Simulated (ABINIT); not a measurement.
# A GW chain in ABINIT: LiTaO3 (R3c), part 2 of 3

Wanted: ground state, empty states, screening and self-energy for LiTaO3 (R3c).

ABINIT 10.8.3; PBE and many-body steps on it, plane waves. Known limits of the many-body steps: not at the basis limit; screening head approximate; coarse k mesh.

So far. Step 2 (Ground state): The gap is indirect, with the least direct gap 0.002 eV higher.

## (3) Bands along the symmetry lines

Level of this step: DFT, PBE with spin-orbit coupling, plane waves, norm-conserving pseudopotentials (ABINIT).

The cheap functional maps the bands first; the places of the edges decide which points the dearer methods must see.

File run.abi:

```
acell 3*1.0 Angstrom
rprim 
  2.576999999999 1.487831643701 4.594333333300
  -2.576999999999 1.487831643701 4.594333333300
  0.000000000000 -2.975663287402 4.594333333300
ntypat 3
znucl 3 73 8
natom 10
typat 1 1 2 2 3 3 3 3 3 3
xred 
  0.280800000000 0.280800000000 0.280800000000
  0.780800000000 0.780800000000 0.780800000000
  0.000900000000 0.000900000000 0.000900000000
  0.500900000000 0.500900000000 0.500900000000
  0.119270000000 0.363700000000 0.726430000000
  0.726430000000 0.119270000000 0.363700000000
  0.363700000000 0.726430000000 0.119270000000
  0.226430000000 0.863700000000 0.619270000000
  0.863700000000 0.619270000000 0.226430000000
  0.619270000000 0.226430000000 0.863700000000
pp_dirpath "pseudos"
pseudos "Li.upf, Ta.upf, O.upf"
ecut 36
nspinor 2
iscf -2
irdden 1
kptopt 0
nkpt 31
kpt 
  0.00000000 0.00000000 0.00000000
  -0.12500000 -0.12500000 -0.12500000
  -0.25000000 -0.25000000 -0.25000000
  -0.37500000 -0.37500000 -0.37500000
  -0.50000000 -0.50000000 -0.50000000
  -0.50000000 -0.43414546 -0.56585454
  -0.50000000 -0.36829091 -0.63170909
  -0.50000000 -0.30243636 -0.69756363
  -0.50000000 -0.23658182 -0.76341818
  -0.23658182 0.23658182 -0.50000000
  -0.17743636 0.17743636 -0.50000000
  -0.11829091 0.11829091 -0.50000000
  -0.05914546 0.05914546 -0.50000000
  0.00000000 0.00000000 -0.50000000
  0.00000000 0.00000000 -0.37500000
  0.00000000 0.00000000 -0.25000000
  0.00000000 0.00000000 -0.12500000
  0.00000000 0.00000000 0.00000000
  0.00000000 0.09207273 -0.09207273
  0.00000000 0.18414546 -0.18414546
  0.00000000 0.27621818 -0.27621818
  -0.00000000 0.36829091 -0.36829091
  -0.36829091 0.00000000 -0.63170909
  -0.40121818 0.00000000 -0.59878182
  -0.43414546 0.00000000 -0.56585454
  -0.46707273 0.00000000 -0.53292727
  -0.50000000 0.00000000 -0.50000000
  -0.37500000 0.00000000 -0.37500000
  -0.25000000 0.00000000 -0.25000000
  -0.12500000 0.00000000 -0.12500000
  0.00000000 0.00000000 0.00000000
istwfk *1
nband 84
nbdbuf 6
tolwfr 1e-08
nstep 40
prtwf 0
prtvol 0
indata_prefix "in"
outdata_prefix "out"
tmpdata_prefix "tmp"
```

Launch:

```sh
OMP_NUM_THREADS=1 mpirun -n 8 abinit run.abi > log
```

Numbers of over 12 decimals in the logs are rounded to 6 here.

Output:

```text
.Version 10.8.3 of ABINIT. v10.8.2 released Aug 2026.

 Symmetries : space group R3 c (#161); Bravais hR (rhombohedral)
[... echo of the input left out ...]
== DATASET  1 ==================================================================
-   mpi_nproc: 8, omp_nthreads: 1 (-1 if OMP is not activated)

--- !DatasetInfo
iteration_state: {dtset: 1, }
dimensions: {natom: 10, nkpt: 31, mband: 84, nsppol: 1, nspinor: 2, nspden: 1, mpw: 7380, }
cutoff_energies: {ecut:  36.0, pawecutdg:  -1.0, }
electrons: {nelect:   6.80000000E+01, charge:   0.00000000E+00, occopt:   1.00000000E+00, tsmear:   1.00000000E-02, }

 Real(R)+Recip(G) space primitive vectors, cartesian coordinates (Bohr,Bohr^-1):
 R(1)=  4.8698242  2.8115943  8.6820317  G(1)=  0.1026731  0.0592783  0.0383935
 R(2)= -4.8698242  2.8115943  8.6820317  G(2)= -0.1026731  0.0592783  0.0383935
 R(3)=  0.0000000 -5.6231887  8.6820317  G(3)=  0.0000000 -0.1185567  0.0383935
 Unit cell volume ucvol=  7.1324472E+02 bohr^3
 Angles (23,13,12)=  5.61709503E+01  5.61709503E+01  5.61709503E+01 degrees

 getcut: wavevector=  0.0000  0.0000  0.0000  ngfft=  60  60  60
         ecut(hartree)=     36.000   => boxcut(ratio)=   2.14780

--- Pseudopotential description ------------------------------------------------
- Li Generated using ONCVPSP code by D. R. Hamann
-  3.00000   3.00000  180418                  znucl, zion, pspdat
12 -101130 1 -1 1944                          pspcod,pspxc,lmax,lloc,mmax
     nproj     2     2     0     0
     spin-orbit psp
        nprojso     3     0     0
  pspatm : epsatm=    2.74388100
         --- l  ekb(1:nproj) -->
             0   -4.951545   -1.544799
             1   -2.250662   -0.474686
  spin-orbit 1    0.001498   -0.000454    0.000195
 pspatm: atomic psp has been read  and splines computed

- Ta Generated using ONCVPSP code by D. R. Hamann
- 73.00000  13.00000  180420                  znucl, zion, pspdat
12 -101130 3 -1 1484                          pspcod,pspxc,lmax,lloc,mmax
     nproj     2     4     4     4
     spin-orbit psp
        nprojso     4     4     4
  pspatm : epsatm=   21.66001150
         --- l  ekb(1:nproj) -->
             0    1.400318   11.076551
             1    9.398995    1.459542    0.034652    0.000451
             2    1.879630    0.241292    0.000766    0.000045
             3    5.007296    0.253855    0.002471    0.000093
  spin-orbit 1   -9.646393    0.648248    0.026451   -0.005188
  spin-orbit 2    0.084533   -0.029147    0.009681   -0.000290
  spin-orbit 3    0.509095    0.015058   -0.007803   -0.000542
 pspatm: atomic psp has been read  and splines computed

- O Generated using ONCVPSP code by D. R. Hamann
-  8.00000   6.00000  180423                  znucl, zion, pspdat
12 -101130 2 -1 936                           pspcod,pspxc,lmax,lloc,mmax
     nproj     2     2     2     0
     spin-orbit psp
        nprojso     2     2     0
[...]
Non-SCF case, kpt   31 (  0.00000  0.00000  0.00000), residuals and eigenvalues=
[...]
3.1853E-01  3.1853E-01  3.7360E-01  3.7360E-01  3.8101E-01  3.8101E-01
  4.0182E-01  4.0182E-01  4.1687E-01  4.1687E-01  4.9038E-01  4.9128E-01

--- !ResultsGS
iteration_state: {dtset: 1, }
comment   : Summary of ground state results
lattice_vectors:
- [  4.8698242,   2.8115943,   8.6820317, ]
- [ -4.8698242,   2.8115943,   8.6820317, ]
- [  0.0000000,  -5.6231887,   8.6820317, ]
lattice_lengths: [  10.34398,   10.34398,   10.34398, ]
lattice_angles: [ 56.171,  56.171,  56.171, ] # degrees, (23, 13, 12)
lattice_volume:   7.1324472E+02
convergence: {deltae:  0.000E+00, res2:  0.000E+00, residm:  9.993E-09, diffor:  0.000E+00, }
etotal    :  -2.44616192E+02
entropy   :   0.00000000E+00
fermie    :   1.58382927E-01
cartesian_stress_tensor: null
pressure_GPa: null
xred      :
- [  2.8080E-01,   2.8080E-01,   2.8080E-01, Li]
- [  7.8080E-01,   7.8080E-01,   7.8080E-01, Li]
- [  9.0000E-04,   9.0000E-04,   9.0000E-04, Ta]
- [  5.0090E-01,   5.0090E-01,   5.0090E-01, Ta]
- [  1.1927E-01,   3.6370E-01,   7.2643E-01,  O]
- [  7.2643E-01,   1.1927E-01,   3.6370E-01,  O]
- [  3.6370E-01,   7.2643E-01,   1.1927E-01,  O]
- [  2.2643E-01,   8.6370E-01,   6.1927E-01,  O]
- [  8.6370E-01,   6.1927E-01,   2.2643E-01,  O]
- [  6.1927E-01,   2.2643E-01,   8.6370E-01,  O]
cartesian_forces: null
force_length_stats: {min: null, max: null, mean: null, }

 Integrated electronic density in atomic spheres:
 ------------------------------------------------
 Atom  Sphere_radius  Integrated_density
[...]
================================================================================

 ----iterations are completed or convergence reached----

 Mean square residual over all n,k,spin=   51.624E-10; max=  99.933E-10
 reduced coordinates (array xred) for   10 atoms
[...]
0.863700000000      0.619270000000      0.226430000000
       0.619270000000      0.226430000000      0.863700000000

 cartesian coordinates (angstrom) at end:
[...]
length scales=  1.889726125908  1.889726125908  1.889726125908 bohr
              =  1.000000000000  1.000000000000  1.000000000000 angstroms
 prteigrs : about to open file out_EIG
 Eigenvalues (hartree) for nkpt=  31  k points:
 kpt#   1, nband= 84, wtk=  1.00000, kpt=  0.0000  0.0000  0.0000 (reduced coord)
[...]
kpt#   2, nband= 84, wtk=  1.00000, kpt= -0.1250 -0.1250 -0.1250 (reduced coord)
[...]
kpt#   3, nband= 84, wtk=  1.00000, kpt= -0.2500 -0.2500 -0.2500 (reduced coord)
[...]
kpt#  30, nband= 84, wtk=  1.00000, kpt= -0.1250  0.0000 -0.1250 (reduced coord)
[...]
0.42670    0.42675    0.48942    0.49227
 kpt#  31, nband= 84, wtk=  1.00000, kpt=  0.0000  0.0000  0.0000 (reduced coord)
[...]
0.15723    0.15723    0.15832    0.15832    0.29932    0.29932    0.30326    0.30326
   0.31853    0.31853    0.37360    0.37360    0.38101    0.38101    0.40182    0.40182
   0.41687    0.41687    0.49038    0.49128

== END DATASET(S) ==============================================================
================================================================================

 -outvars: echo values of variables after computation  --------
            nband          84
             nkpt          31
          spgroup         161
 [... the other variables as echoed above ...]

 Calculation completed.
```

Elapsed: 4.4 min, on 8 MPI ranks of AMD EPYC 7R43, shared host; peak memory 1.5 GiB; 35 min of CPU time.

This step gave:

```
gap                        : 3.815 eV
k of the valence top       : -0.125, -0.125, -0.125
k of the conduction bottom : 0, 0, 0
least direct gap           : 3.837 eV
```

The gap is 3.815 eV, −0.020 eV from the run before at this level.

The electronic bands at the labelled points (eV, zero at the top of the highest filled band):

```csv
point,band 65,band 66,band 67,band 68,band 69,band 70,band 71,band 72
Γ,-0.05,-0.05,-0.02,-0.02,3.81,3.81,3.92,3.92
T,-0.29,-0.29,-0.29,-0.29,5.19,5.19,5.19,5.19
H2,-0.34,-0.34,-0.30,-0.30,4.33,4.33,4.55,4.55
jump to H0,-0.34,-0.34,-0.30,-0.30,4.33,4.33,4.55,4.55
L,-0.26,-0.26,-0.24,-0.24,4.61,4.61,4.70,4.70
Γ,-0.05,-0.05,-0.02,-0.02,3.81,3.81,3.92,3.92
S0,-0.47,-0.43,-0.17,-0.16,3.99,4.16,4.58,4.69
jump to S2,-0.47,-0.43,-0.17,-0.16,3.99,4.16,4.58,4.69
F,-0.45,-0.45,-0.27,-0.27,3.94,3.94,4.61,4.61
Γ,-0.05,-0.05,-0.02,-0.02,3.81,3.81,3.92,3.92
```

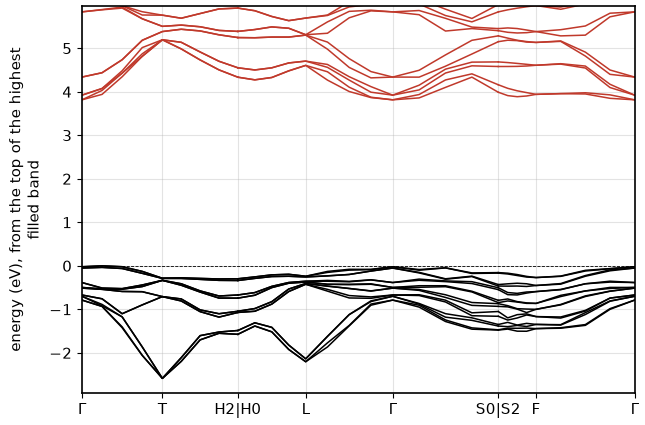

Electronic bands along the path; lines of filled and empty bands in two colours.

## (4) Empty states on the mesh, 2×2×2 mesh, 186 bands

The sums over transitions need many empty states on a uniform mesh; this step solves for them.

File run.abi:

```
acell 3*1.0 Angstrom
rprim 
  2.576999999999 1.487831643701 4.594333333300
  -2.576999999999 1.487831643701 4.594333333300
  0.000000000000 -2.975663287402 4.594333333300
ntypat 3
znucl 3 73 8
natom 10
typat 1 1 2 2 3 3 3 3 3 3
xred 
  0.280800000000 0.280800000000 0.280800000000
  0.780800000000 0.780800000000 0.780800000000
  0.000900000000 0.000900000000 0.000900000000
  0.500900000000 0.500900000000 0.500900000000
  0.119270000000 0.363700000000 0.726430000000
  0.726430000000 0.119270000000 0.363700000000
  0.363700000000 0.726430000000 0.119270000000
  0.226430000000 0.863700000000 0.619270000000
  0.863700000000 0.619270000000 0.226430000000
  0.619270000000 0.226430000000 0.863700000000
pp_dirpath "pseudos"
pseudos "Li.upf, Ta.upf, O.upf"
ecut 36
nspinor 2
ngkpt 2 2 2
nshiftk 1
shiftk 0 0 0
kptopt 1
chksymbreak 0
iscf -2
irdden 1
istwfk *1
nband 186
nbdbuf 16
tolwfr 1e-09
nstep 60
prtvol 0
indata_prefix "in"
outdata_prefix "out"
tmpdata_prefix "tmp"
```

Launch:

```sh
OMP_NUM_THREADS=2 mpirun -n 4 abinit run.abi > log
```

Output:

```text
.Version 10.8.3 of ABINIT. v10.8.2 released Aug 2026.

 Symmetries : space group R3 c (#161); Bravais hR (rhombohedral)
[... echo of the input left out ...]
== DATASET  1 ==================================================================
-   mpi_nproc: 4, omp_nthreads: 2 (-1 if OMP is not activated)

--- !DatasetInfo
iteration_state: {dtset: 1, }
dimensions: {natom: 10, nkpt: 4, mband: 186, nsppol: 1, nspinor: 2, nspden: 1, mpw: 7372, }
cutoff_energies: {ecut:  36.0, pawecutdg:  -1.0, }
electrons: {nelect:   6.80000000E+01, charge:   0.00000000E+00, occopt:   1.00000000E+00, tsmear:   1.00000000E-02, }

 Real(R)+Recip(G) space primitive vectors, cartesian coordinates (Bohr,Bohr^-1):
 R(1)=  4.8698242  2.8115943  8.6820317  G(1)=  0.1026731  0.0592783  0.0383935
 R(2)= -4.8698242  2.8115943  8.6820317  G(2)= -0.1026731  0.0592783  0.0383935
 R(3)=  0.0000000 -5.6231887  8.6820317  G(3)=  0.0000000 -0.1185567  0.0383935
 Unit cell volume ucvol=  7.1324472E+02 bohr^3
 Angles (23,13,12)=  5.61709503E+01  5.61709503E+01  5.61709503E+01 degrees

 getcut: wavevector=  0.0000  0.0000  0.0000  ngfft=  60  60  60
         ecut(hartree)=     36.000   => boxcut(ratio)=   2.14780

--- Pseudopotential description ------------------------------------------------
- Li Generated using ONCVPSP code by D. R. Hamann
-  3.00000   3.00000  180418                  znucl, zion, pspdat
12 -101130 1 -1 1944                          pspcod,pspxc,lmax,lloc,mmax
     nproj     2     2     0     0
     spin-orbit psp
        nprojso     3     0     0
  pspatm : epsatm=    2.74388100
         --- l  ekb(1:nproj) -->
             0   -4.951545   -1.544799
             1   -2.250662   -0.474686
  spin-orbit 1    0.001498   -0.000454    0.000195
 pspatm: atomic psp has been read  and splines computed

- Ta Generated using ONCVPSP code by D. R. Hamann
- 73.00000  13.00000  180420                  znucl, zion, pspdat
12 -101130 3 -1 1484                          pspcod,pspxc,lmax,lloc,mmax
     nproj     2     4     4     4
     spin-orbit psp
        nprojso     4     4     4
  pspatm : epsatm=   21.66001150
         --- l  ekb(1:nproj) -->
             0    1.400318   11.076551
             1    9.398995    1.459542    0.034652    0.000451
             2    1.879630    0.241292    0.000766    0.000045
             3    5.007296    0.253855    0.002471    0.000093
  spin-orbit 1   -9.646393    0.648248    0.026451   -0.005188
  spin-orbit 2    0.084533   -0.029147    0.009681   -0.000290
  spin-orbit 3    0.509095    0.015058   -0.007803   -0.000542
 pspatm: atomic psp has been read  and splines computed

- O Generated using ONCVPSP code by D. R. Hamann
-  8.00000   6.00000  180423                  znucl, zion, pspdat
12 -101130 2 -1 936                           pspcod,pspxc,lmax,lloc,mmax
     nproj     2     2     2     0
     spin-orbit psp
        nprojso     2     2     0
[...]
6.77E-04  1.02E-03
 -2.2934E+00 -2.2934E+00 -2.2932E+00 -2.2932E+00 -1.4078E+00 -1.4078E+00
 -1.4077E+00 -1.4077E+00 -1.2997E+00 -1.2997E+00 -1.2979E+00 -1.2979E+00
 -9.8749E-01 -9.8749E-01 -9.8643E-01 -9.8643E-01 -9.8127E-01 -9.8127E-01
[...]
1.3700E+00  1.3700E+00  1.4007E+00  1.4007E+00  1.4359E+00  1.4362E+00
  1.4501E+00  1.4503E+00  1.4517E+00  1.4533E+00  1.4668E+00  1.4694E+00
 prteigrs : prtvol=0 or 1, do not print more k-points.

--- !ResultsGS
iteration_state: {dtset: 1, }
comment   : Summary of ground state results
lattice_vectors:
- [  4.8698242,   2.8115943,   8.6820317, ]
- [ -4.8698242,   2.8115943,   8.6820317, ]
- [  0.0000000,  -5.6231887,   8.6820317, ]
lattice_lengths: [  10.34398,   10.34398,   10.34398, ]
lattice_angles: [ 56.171,  56.171,  56.171, ] # degrees, (23, 13, 12)
lattice_volume:   7.1324472E+02
convergence: {deltae:  0.000E+00, res2:  0.000E+00, residm:  9.911E-10, diffor:  0.000E+00, }
etotal    :  -2.44616192E+02
entropy   :   0.00000000E+00
fermie    :   1.58382927E-01
cartesian_stress_tensor: null
pressure_GPa: null
xred      :
- [  2.8080E-01,   2.8080E-01,   2.8080E-01, Li]
- [  7.8080E-01,   7.8080E-01,   7.8080E-01, Li]
- [  9.0000E-04,   9.0000E-04,   9.0000E-04, Ta]
- [  5.0090E-01,   5.0090E-01,   5.0090E-01, Ta]
- [  1.1927E-01,   3.6370E-01,   7.2643E-01,  O]
- [  7.2643E-01,   1.1927E-01,   3.6370E-01,  O]
- [  3.6370E-01,   7.2643E-01,   1.1927E-01,  O]
- [  2.2643E-01,   8.6370E-01,   6.1927E-01,  O]
- [  8.6370E-01,   6.1927E-01,   2.2643E-01,  O]
- [  6.1927E-01,   2.2643E-01,   8.6370E-01,  O]
cartesian_forces: null
force_length_stats: {min: null, max: null, mean: null, }

 Integrated electronic density in atomic spheres:
 ------------------------------------------------
 Atom  Sphere_radius  Integrated_density
[...]
================================================================================

 ----iterations are completed or convergence reached----

 Mean square residual over all n,k,spin=   51.944E-11; max=  99.107E-11
 reduced coordinates (array xred) for   10 atoms
[...]
0.863700000000      0.619270000000      0.226430000000
       0.619270000000      0.226430000000      0.863700000000

 cartesian coordinates (angstrom) at end:
    1     -0.000000    -0.000000     3.870266
    2      0.000000     0.000000    10.761766
    3     -0.000000    -0.000000     0.012405
[...]
9      0.629896     1.532630     7.853553
   10      1.012349    -1.311821     7.853553
 length scales=  1.889726125908  1.889726125908  1.889726125908 bohr
              =  1.000000000000  1.000000000000  1.000000000000 angstroms
 prteigrs : about to open file out_EIG
 Eigenvalues (hartree) for nkpt=   4  k points:
 kpt#   1, nband=186, wtk=  0.12500, kpt=  0.0000  0.0000  0.0000 (reduced coord)
[...]
1.33361    1.33361    1.35812    1.35812    1.36505    1.36505    1.36999    1.36999
   1.40067    1.40067    1.43588    1.43622    1.45011    1.45035    1.45171    1.45327
   1.46678    1.46942
 prteigrs : prtvol=0 or 1, do not print more k-points.

== END DATASET(S) ==============================================================
================================================================================

 -outvars: echo values of variables after computation  --------
            nband         186
             nkpt           4
          spgroup         161
 [... the other variables as echoed above ...]

 Calculation completed.
```

Wall time 2.4 min (4 MPI ranks); peak memory 0.56 GiB; 13 min of CPU time.

This step gave:

```yaml
gap: 3.837 eV
k_of_the_valence_top: 0, 0, 0
k_of_the_conduction_bottom: 0, 0, 0
least_direct_gap: 3.837 eV
k_points_computed: 4
lowest_point_of_the_top_converged_band_above_the_valence_top: 31.97 eV
```

On this mesh the gap is 3.837 eV.

## (5) Screening, 2×2×2 mesh, 170 bands, screening to 98 eV

The RPA dielectric matrix is built and inverted for each q.

This step: RPA screening on PBE with spin-orbit coupling, plane waves, norm-conserving pseudopotentials.

run.abi: that of step 4 with these lines changed.

```diff
@@ -29,10 +29,11 @@
 chksymbreak 0
-iscf -2
-irdden 1
 istwfk *1
-nband 186
-nbdbuf 16
-tolwfr 1e-09
-nstep 60
-prtvol 0
+occopt 1
+irdwfk 1
+optdriver 3
+nband 170
+ecuteps 3.6
+inclvkb 0
+awtr 1
+symchi 1
 indata_prefix "in"
```

Launch:

```sh
OMP_NUM_THREADS=1 mpirun -n 8 abinit run.abi > log
```

Output:

```text
.Version 10.8.3 of ABINIT. v10.8.2 released Aug 2026.

 Symmetries : space group R3 c (#161); Bravais hR (rhombohedral)
[... echo of the input left out ...]
== DATASET  1 ==================================================================
-   mpi_nproc: 8, omp_nthreads: 1 (-1 if OMP is not activated)

--- !DatasetInfo
iteration_state: {dtset: 1, }
dimensions: {natom: 10, nkpt: 4, mband: 170, nsppol: 1, nspinor: 2, nspden: 1, mpw: 7372, }
cutoff_energies: {ecut:  36.0, pawecutdg:  -1.0, }
electrons: {nelect:   6.80000000E+01, charge:   0.00000000E+00, occopt:   1.00000000E+00, tsmear:   1.00000000E-02, }

 SCREENING: Calculation of the susceptibility and dielectric matrices

 Based on a program developped by R.W. Godby, V. Olevano, G. Onida, and L. Reining.
 Incorporated in ABINIT by V. Olevano, G.-M. Rignanese, and M. Torrent.
.Using double precision arithmetic ; gwpc =  8

[... cell and pseudopotentials left out ...]
--------------------------------------------------------------------------------

 ==== K-mesh for the wavefunctions ====
 Number of points in the irreducible wedge :     4
[... list of points left out ...]
 Together with  6 symmetry operations and time-reversal symmetry
 yields     8 points in the full Brillouin Zone.

 ==== Q-mesh for the screening function ====
 Number of points in the irreducible wedge :     4
[... list of points left out ...]
 Together with  6 symmetry operations and time-reversal symmetry
 yields     8 points in the full Brillouin Zone.

 setmesh: FFT mesh size selected  =    40x   40x   40
          total number of points  =        64000

 vcoul_init : cutoff-mode = AUXILIARY_FUNCTION
 q-points for optical limit:   1
     1)      0.000010    0.000020    0.000030

- screening: taking advantage of time-reversal symmetry
- Maximum band index for partially occupied states nbvw = 68
- Remaining bands to be divided among processors   nbcw = 102
- Number of bands treated by each node ~12

 Number of electrons calculated from density =   68.0000; Expected =   68.0000
 average of density, n =  0.095339
 r_s =    1.3579
 omega_plasma =   29.7845 [eV]

 calculating chi0 at frequencies [eV] :
  1    0.000000E+00    0.000000E+00
  2    0.000000E+00    2.978453E+01

--------------------------------------------------------------------------------
  q-point number  1        q = ( 0.000000, 0.000000, 0.000000) [r.l.u.]
--------------------------------------------------------------------------------
[... chi0 elements left out ...]
 For q-point:  0.000010 0.000020 0.000030
  dielectric constant =   5.4941
  dielectric constant without local fields =   5.8860

  Average fulfillment of the sum rule on Im[epsilon] for q-point    1 :     37.32  [%]
[... wings left out ...]
  q-point number  2        q = ( 0.500000, 0.000000, 0.000000) [r.l.u.]
--------------------------------------------------------------------------------
[... chi0 elements left out ...]
  Average fulfillment of the sum rule on Im[epsilon] for q-point    2 :     46.85  [%]

 [... 2 further q-points ...]
```

Elapsed: 44 s, on 8 MPI ranks; peak memory 6.2 GiB.

Numbers from this step:

```
ε∞ with local fields, on this mesh, along the program's q direction : 5.494
the same without local fields                                       : 5.886
plasma frequency                                                    : 29.78 eV
plane waves in the screening matrix                                 : 235
```

Local fields lower ε∞ by 7 %. On a Γ-centred mesh this coarse the value itself is usually too large, while a short band sum pulls it down.

(Continued in part 3 of 3.)

[Paths, hosts, dates, memory and timing lines, banners, echoed tables and standing remarks are left out of the program output.]

[Logs are printed without paths, hosts, clocks, repeated set-up lines and the standing remarks that a program may print on its own settings, such as how far it seeks lower states.]

[Runs of the session that timed out or met a known fault of the program may be left out.]

[Hosts, paths, dates, database ids (printed as entryN), source tags and the programs' standing remarks are cut or masked in the printed files.]

[G0W0 gaps are taken among the corrected bands and points alone; a level outside them can change the order at an edge.]

[Where the unnamed code stands beside ABINIT at settings called matched, ABINIT's density can come from a denser mesh and the files from another edition; pairs whose starting gaps differed by over 0.03 eV were left out, so agreement reads better than it is.]
